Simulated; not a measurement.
# Mode Grüneisen parameters of Ag

Silver (Ag), cubic, space group Fm3̄m (No. 225), with a = 4.002 Å. Phonons computed with LDA by density-functional perturbation theory on 4 × 4 × 4 wavevectors (a plane-wave cutoff of 420 eV and 20 × 20 × 20 k-points).

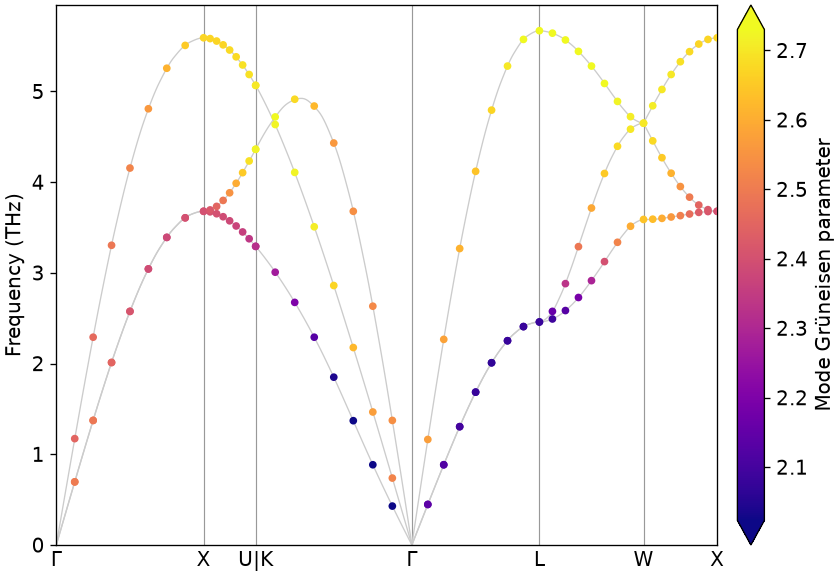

The Grüneisen parameter of a mode, −d ln ω / d ln V, tells how its frequency responds to a change of volume; here it comes from phonons at 98.5 and 101.5 % of the volume. Apart from Γ itself it runs on this path from 1.64 (between Γ and K, about 13 % of the way from Γ, 0.43 THz) to 2.73 (between K and Γ, about 13 % of the way from K, 4.72 THz). All the modes shown soften when the crystal expands.

The run (DFPT phonons, LDA, Ag, 1 atom, k-mesh 20×20×20, cutoff 420 eV, q-mesh 4×4×4) took 93 s on 8 threads of Arm Neoverse V1, shared host.
